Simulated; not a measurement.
# CH₅AlBBrO: inputs that go wrong

3 inputs were typed for CH₅AlBBrO. Each is run as it stands; the log then has to tell whether the result can be used.

Computed with an electronic-structure code, Gaussian basis. Level: the settings change from run to run.

## 1. The relaxed structure

The structure was relaxed beforehand with PBE0-D4 in a triple-zeta def2 set.

10 atoms, charge 0, spin multiplicity 1.

Atoms are counted from 1 here; the program's logs count them from 0.

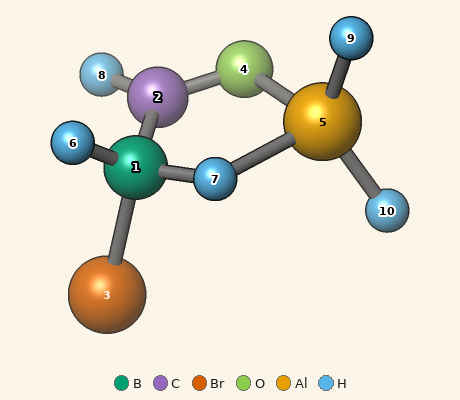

The geometry (boron teal, carbon purple, bromine orange, oxygen green, aluminium amber, hydrogen blue); atoms are numbered from 1 in the order of the file.

As a file:

```xyz
10

B    -0.0703   -0.4838    1.0276
C    -1.0799   -0.5416   -0.1787
Br    0.7647   -2.3074    0.8797
O    -0.8621    0.1249   -1.2184
Al    0.6984    1.0958   -0.8904
H    -0.5094   -0.2288    2.1104
H     0.8255    0.3846    0.7692
H    -1.9571   -1.2020   -0.2071
H     0.3515    2.6074   -0.6123
H     1.9218    0.4999   -1.6772
```

## 2. Input 1

in.yaml reads:

```yaml
crystal:
  periodic: [true, true, true]
  atoms:
    - {symbol: B, position_ang: [-0.095749, -0.526300, 1.051252]}
    - {symbol: C, position_ang: [-1.069938, -0.552322, -0.178871]}
    - {symbol: Br, position_ang: [0.751594, -2.260239, 0.891838]}
    - {symbol: O, position_ang: [-0.828151, 0.114246, -1.207232]}
    - {symbol: Al, position_ang: [0.706547, 1.124780, -0.923250]}
    - {symbol: H, position_ang: [-0.504999, -0.211662, 2.079947]}
    - {symbol: H, position_ang: [0.760972, 0.404960, 0.757573]}
    - {symbol: H, position_ang: [-1.951376, -1.203153, -0.209295]}
    - {symbol: H, position_ang: [0.312685, 2.611155, -0.584906]}
    - {symbol: H, position_ang: [1.955387, 0.506138, -1.709244]}
basis:
  gaussian: {orbitals: pcseg-2}
total_charge: -1
magnetization: {spin_polarized: true, initial_magnetization: 1}
hamiltonian: {xc: {name: B97}}
output: {forces: true}
```

Launch:

```console
$ dft run in.yaml --threads 4 --pin off --events-out ev --progress --plain --max-ram 10444MiB
```

What it wrote:

```text
Error: YAML parse error: error: line 2 column 3: crystal: missing field `lattice` (a structure is typed as `lattice` and `atoms`, a molecule's as `atoms` in Å alone, or read from a run's directory, `checkpoint`)
 --> <input>:2:3
  |
1 | crystal:
2 |   periodic: [true, true, true]
  |   ^ crystal: missing field `lattice` (a structure is typed as `lattice` and `atoms`, a molecule's as `atoms` in Å alone, or read from a run's directory, `checkpoint`)
3 |   atoms:
4 |     - {symbol: B, position_ang: [-0.095749, -0.526300, 1.051252]}
  |
```

It took 0.05 s on 4 threads of Arm Neoverse V1, shared host.

Diagnosis: The program refused the input. The molecule is marked periodic without a cell. It also asks for charge -1 and multiplicity 2, another species or state than the molecule above. Its coordinates are also moved off the relaxed structure (shortest distance 1.10 Å, against 1.10 Å), and have to be restored too. Fix: set periodic to false, or give a lattice, and set charge and spin to those of the species named.

## 3. Input 2

in.yaml reads:

```yaml
crystal:
  periodic: [false, false, false]
  atoms:
    - {symbol: B, position_ang: [-0.132932, -0.914290, 1.941968]}
    - {symbol: C, position_ang: [-2.040689, -1.023561, -0.337761]}
    - {symbol: Br, position_ang: [1.445135, -4.360329, 1.662450]}
    - {symbol: O, position_ang: [-1.629117, 0.235987, -2.302472]}
    - {symbol: Al, position_ang: [1.319781, 2.070809, -1.682562]}
    - {symbol: H, position_ang: [-0.962646, -0.432354, 3.988168]}
    - {symbol: H, position_ang: [1.559990, 0.726820, 1.453632]}
    - {symbol: H, position_ang: [-3.698306, -2.271504, -0.391415]}
    - {symbol: H, position_ang: [0.664182, 4.927253, -1.157147]}
    - {symbol: H, position_ang: [3.631638, 0.944604, -3.169383]}
basis:
  gaussian: {orbitals: def2-mTZVP}
magnetization: {spin_polarized: true, initial_magnetization: 2}
hamiltonian: {xc: {name: HF}}
output: {forces: true}
```

The command is unchanged.

What it wrote:

```text
Functional definition: HF
  name "HF"
  cite "Fock, Z. Phys. 61, 126 (1930) doi:10.1007/BF01340294"
  parent pbe
  exchange = exact_x
  correlation = 0
1252 factors; integrals over basis functions are off by at most 2.6e-4 eV
mean field evaluation 1: about -80344.1094 eV, gradient 5.2e1 eV
mean field evaluation 2: about -80344.1108 eV, gradient 5.2e1 eV
mean field evaluation 4: about -80348.1665 eV, gradient 4.1e1 eV
mean field evaluation 8: about -80372.3218 eV, gradient 4.1e0 eV
mean field evaluation 16: about -80372.6989 eV, gradient 3.9e-1 eV
mean field evaluation 32: about -80376.3276 eV, gradient 1.2e-1 eV
mean field evaluation 64: about -80376.2159 eV, gradient 4.7e-1 eV
mean field evaluation 96: about -80376.6945 eV, gradient 2.1e-1 eV
mean field evaluation 128: about -80376.5639 eV, gradient 4.9e0 eV
mean field evaluation 160: about -80376.4563 eV, gradient 9.0e-1 eV
mean field evaluation 192: about -80376.5493 eV, gradient 1.3e-1 eV
mean field evaluation 224: about -80376.6792 eV, gradient 3.7e-1 eV
mean field evaluation 256: about -80377.6449 eV, gradient 1.6e-6 eV
mean field evaluation 288: about -80377.1352 eV, gradient 1.0e0 eV
mean field evaluation 320: about -80376.9668 eV, gradient 2.4e-1 eV
mean field evaluation 352: about -80376.5411 eV, gradient 6.6e0 eV
mean field evaluation 384: about -80376.1829 eV, gradient 1.1e0 eV
mean field evaluation 416: about -80376.3843 eV, gradient 2.1e0 eV
mean field evaluation 448: about -80376.1655 eV, gradient 7.1e-1 eV
mean field evaluation 480: about -80375.7155 eV, gradient 9.4e-1 eV
mean field evaluation 512: about -80377.2861 eV, gradient 8.4e-1 eV
mean field evaluation 544: about -80374.0839 eV, gradient 2.0e0 eV
mean field evaluation 576: about -80349.6647 eV, gradient 6.5e1 eV
mean field evaluation 608: about -80373.6967 eV, gradient 2.7e0 eV
mean field evaluation 640: about -80374.9538 eV, gradient 4.3e0 eV
mean field evaluation 672: about -80375.0530 eV, gradient 3.0e0 eV
mean field evaluation 704: about -80374.5358 eV, gradient 2.7e0 eV
mean field evaluation 736: about -80377.6316 eV, gradient 5.3e-2 eV
mean field evaluation 768: about -80377.6266 eV, gradient 6.8e-2 eV
mean field evaluation 800: about -80377.6265 eV, gradient 1.5e-1 eV
mean field evaluation 832: about -80377.6262 eV, gradient 1.6e-1 eV
mean field evaluation 864: about -80377.5986 eV, gradient 3.0e-1 eV
mean field evaluation 896: about -80377.6202 eV, gradient 7.3e-2 eV
mean field evaluation 928: about -80377.6136 eV, gradient 4.7e-2 eV
mean field evaluation 960: about -80377.5453 eV, gradient 4.0e-1 eV
mean field evaluation 992: about -80377.5072 eV, gradient 3.4e-1 eV
mean field evaluation 1024: about -80377.2745 eV, gradient 2.7e0 eV
mean field evaluation 1056: about -80377.1614 eV, gradient 3.0e-1 eV
mean field evaluation 1088: about -80377.0376 eV, gradient 9.5e-1 eV
mean field evaluation 1120: about -80377.5466 eV, gradient 3.3e-1 eV
mean field evaluation 1152: about -80377.0730 eV, gradient 7.8e-1 eV
mean field evaluation 1184: about -80376.6622 eV, gradient 2.6e0 eV
mean field evaluation 1216: about -80376.6425 eV, gradient 3.6e-2 eV
mean field evaluation 1248: about -80377.6235 eV, gradient 4.6e-2 eV
mean field evaluation 1280: about -80375.8861 eV, gradient 6.6e-2 eV
mean field evaluation 1312: about -80377.6816 eV, gradient 4.6e-2 eV
mean field evaluation 1344: about -80369.2598 eV, gradient 1.2e1 eV
mean field evaluation 1376: about -80377.6712 eV, gradient 7.0e-3 eV
mean field evaluation 1408: about -80376.5808 eV, gradient 1.2e1 eV
mean field evaluation 1440: about -80377.5665 eV, gradient 3.8e0 eV
mean field evaluation 1472: about -80377.6593 eV, gradient 1.2e-2 eV
Error: SIGTERM received: run cancelled behind 1495 evaluations of the mean field
```

Wall time 91 s (4 threads of Arm Neoverse V1, shared host).

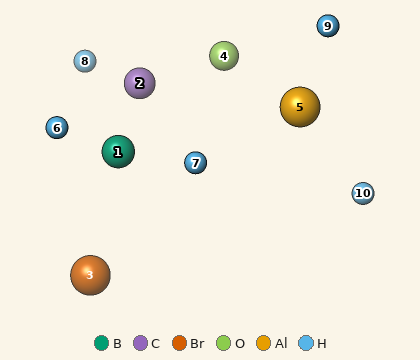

The geometry of this input.

Diagnosis: The run hit its time limit. The coordinates are in bohr but typed as ångström. The shortest distance is 2.08 Å (C2–H8), against 1.10 Å in the relaxed molecule. It also asks for charge 0 and multiplicity 3, another species or state than the molecule above. Cure: take the coordinates from the file in ångström, and set charge and spin to those of the species named.

## 4. Input 3

in.yaml reads:

```yaml
crystal:
  periodic: [false, false, false]
  atoms:
    - {symbol: B, position_ang: [-0.033358, -0.383608, 0.691153]}
    - {symbol: C, position_ang: [-1.047922, -0.591143, -0.177162]}
    - {symbol: Br, position_ang: [0.975851, -2.283573, 0.720734]}
    - {symbol: O, position_ang: [-0.827738, 0.095963, -1.266026]}
    - {symbol: Al, position_ang: [0.795537, 1.021126, -0.732996]}
    - {symbol: H, position_ang: [-0.506585, -0.289681, 2.138408]}
    - {symbol: H, position_ang: [0.981697, 0.346845, 0.671591]}
    - {symbol: H, position_ang: [-1.867710, -0.934681, 0.011146]}
    - {symbol: H, position_ang: [0.361760, 2.621742, -0.738582]}
    - {symbol: H, position_ang: [1.778375, 0.463788, -1.502619]}
basis:
  gaussian: {orbitals: def2-TZVPP}
magnetization: {spin_polarized: true, initial_magnetization: 1}
hamiltonian: {xc: {name: r2SCANh}, dispersion: d3bjatm, pseudopotentials: {relativity: none}}
output: {forces: true}
```

The command is unchanged.

What it wrote:

```text
Error: a molecule whose nuclei and cores have a total charge of 72 cannot have a net charge of 0 together with 1 unpaired electrons
```

Run time: 0.05 s. Hardware: 4 threads of Arm Neoverse V1, shared host.

Diagnosis: The program refused the input. The number of unpaired electrons doesn't fit the electron count. Its coordinates are also moved off the relaxed structure (shortest distance 0.91 Å, against 1.10 Å), and have to be restored too. To mend it, make charge and initial_magnetization agree: an even electron count takes an even number of unpaired electrons.

## 5. Summary

```
input               level    ended                                                            cause    time
    1         B97/pcseg-2  refused                   the molecule is marked periodic without a cell  0.05 s
    2       HF/def2-mTZVP  timeout                the coordinates are in bohr but typed as ångström    91 s
    3  r2SCANh/def2-TZVPP  refused  the number of unpaired electrons doesn't fit the electron count  0.05 s
```

In words: 2 refused, 1 timeout. A refusal costs next to no computing time.
